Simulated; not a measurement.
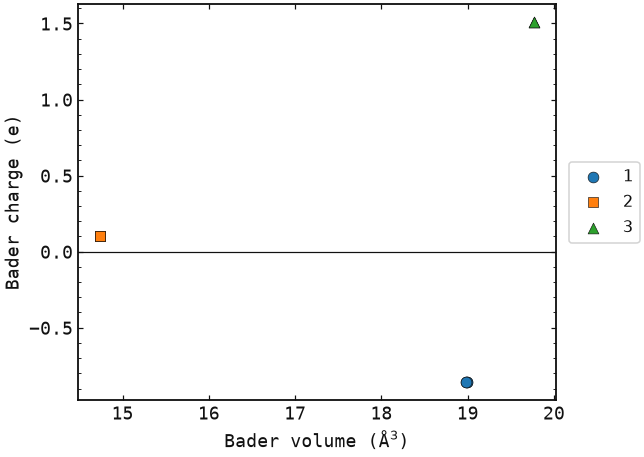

Bader charges of the atoms (positive: electrons lost), against the volumes of their basins.

Calculation on CeSi2Ru2, space group I4/mmm, 10 atoms in the cell, a database entry, rescaled; a = 4.21 Å, b = 5.75 Å, c = 10.71 Å, α = 49.96°, β = 90.00°, γ = 111.45°.

DFT with PBE, PAW plane waves, spin-polarised, 5×5×3 k mesh.

### Which number is which element?

1 is Ru; 2 is Si; 3 is Ce. The Bader charges are Ce +1.51 e, Si +0.10 e and Ru −0.86 e.

The run may have settled in a state above the lowest, so this need not be the ground state.

Timing: the run behind this (10 atoms in its input) took 2.3 min (wall time) on 2 threads (processor not recorded). The program was a development build.
